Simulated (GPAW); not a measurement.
System: VSe₂, space group P-3m1 (No. 164).

Input of the run:
```
from ase.eos import EquationOfState
from ase.io import Trajectory, read
from ase.units import GPa
from gpaw import GPAW, PW

atoms = read('VSe2.cif')
atoms.set_initial_magnetic_moments([0.0, 0.0, 2.0])

traj = Trajectory('eos.traj', 'w')
volumes, energies = [], []
for x in [0.94, 0.96, 0.98, 1.0, 1.02, 1.04, 1.06]:
    a = atoms.copy()
    a.set_cell(atoms.cell * x**(1 / 3), scale_atoms=True)
    calc = GPAW(mode=PW(600),
                xc={'name': 'vdW-DF-cx', 'backend': 'libvdwxc'},
                kpts={'size': (6, 6, 3), 'gamma': True},
                occupations={'name': 'fermi-dirac', 'width': 0.05},
                nbands=25,
                convergence={'density': 1e-05, 'energy': 1e-05},
                maxiter=150,
                txt=f'eos-{x:.2f}.txt')
    a.calc = calc
    energies.append(a.get_potential_energy(force_consistent=True))
    volumes.append(a.get_volume())
    calc.write(f'eos-{x:.2f}.gpw')
    traj.write(a)
    print(f'{x:.2f} {volumes[-1]:10.4f} A^3 {energies[-1]:14.6f} eV', flush=True)

v0, e0, B = EquationOfState(volumes, energies, eos='birchmurnaghan').fit()
print(f'V0 = {v0:.4f} A^3, E0 = {e0:.6f} eV, B0 = {B / GPa:.2f} GPa')
```

Command:
```bash
OMP_NUM_THREADS=1 python run.py
```

How it was computed, with GPAW 26.7.0: PAW DFT in plane waves, on a grid or in atomic orbitals, collinear spins; energies at scaled volumes of the given cell, shape and fractions fixed, counted from the fit's minimum, third-order Birch-Murnaghan fit. Level: vdW-DF-cx, collinear spin.

k mesh 6×6×3; occupations Fermi–Dirac; smearing width 0.05 eV; potentials GPAW PAW data sets (gpaw data 1.2.1); wave cutoff 600 eV; program settings basis pw.

Predict the energy and cell moment against volume. The volume takes the values 18.74, 19.13, 19.53, 19.93, 20.33, 20.73, 21.13 Å³/atom.

A third-order Birch–Murnaghan fit gives V0 = 20.11 Å³/atom, B0 = 90.8 GPa and B′ = 4.8. The energy is 30.48 meV/atom at volume 18.74 Å³/atom and 13.31 meV/atom at 21.13 Å³/atom; the lowest computed point is at volume 19.93 Å³/atom (0.46 meV/atom), in a single well. The cell moment rises from 0.35 μB at volume 18.74 Å³/atom to 0.64 μB at 21.13 Å³/atom.

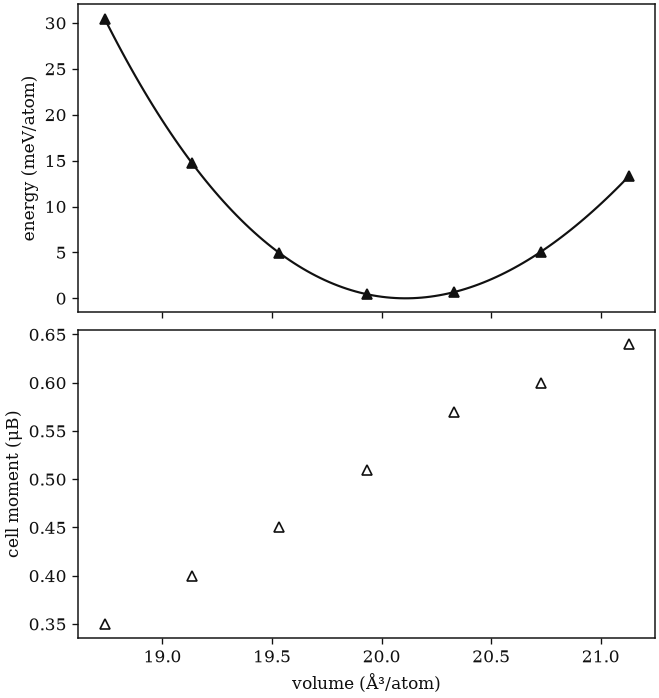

Caveats: coarse k mesh; shape and atomic fractions are frozen while scaling, which makes layered, chain and framework solids too stiff.

The vdW-DF-cx equation of state behind this (3 atoms in its input) took 4.9 min on one thread of Arm Neoverse V1. The host was shared, so the time is rough.
